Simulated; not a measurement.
# Density of states and valence spectrum of NaBi

NaBi (space group P4/mmm, No. 123), with a = 3.405 Å and c = 4.867 Å. An LDA calculation by the program (a plane-wave cutoff of 420 eV and 12 × 12 × 8 k-points); the density of states was taken on 16 × 16 × 12 k-points. Each shell's density of states is weighted with its atomic cross section and its angular factor (unpolarised light, analyser at 45°) and broadened (Gaussian of 0.2 eV, Lorentzian of 0.2 eV).

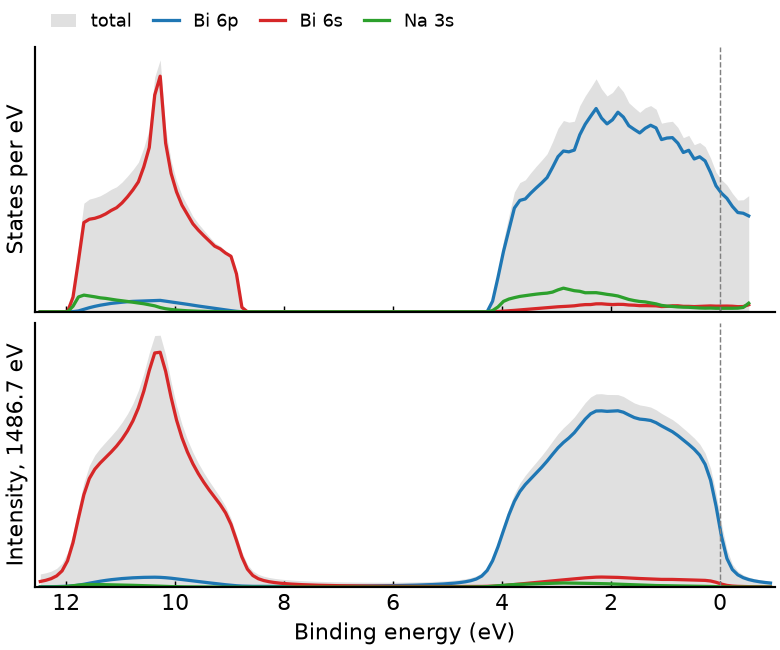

Of the filled states in the plot 31 % are Bi 6s, but they give 41 % of the intensity that these states yield at 1486.7 eV, since their cross section per electron is the larger one. In the plot the spectrum peaks at 2.2 eV (Bi 6p, 91 %) and 10.3 eV (Bi 6s, 93 %). Other strong lines lie outside the plot: Bi 5d at 22.3 eV and Na 2p at 24.4 eV. Measured levels of such inner shells lie deeper. Spin–orbit coupling, left out here, splits the Bi 5d line.

Measured spectra hold satellites and a background too, and their peaks are shifted by self-energy effects. Spin–orbit coupling is left out. It splits the 6p states of Bi by over 1 eV, so the real states there look different.

The run (SCF, fields at the nuclei and DOS, LDA, NaBi, 2 atoms, k-mesh 12×12×8, cutoff 420 eV, dense mesh 16×16×12) took 6.4 s on 4 threads of Intel Xeon Platinum 8375C at 2.90GHz (Ice Lake), shared host.
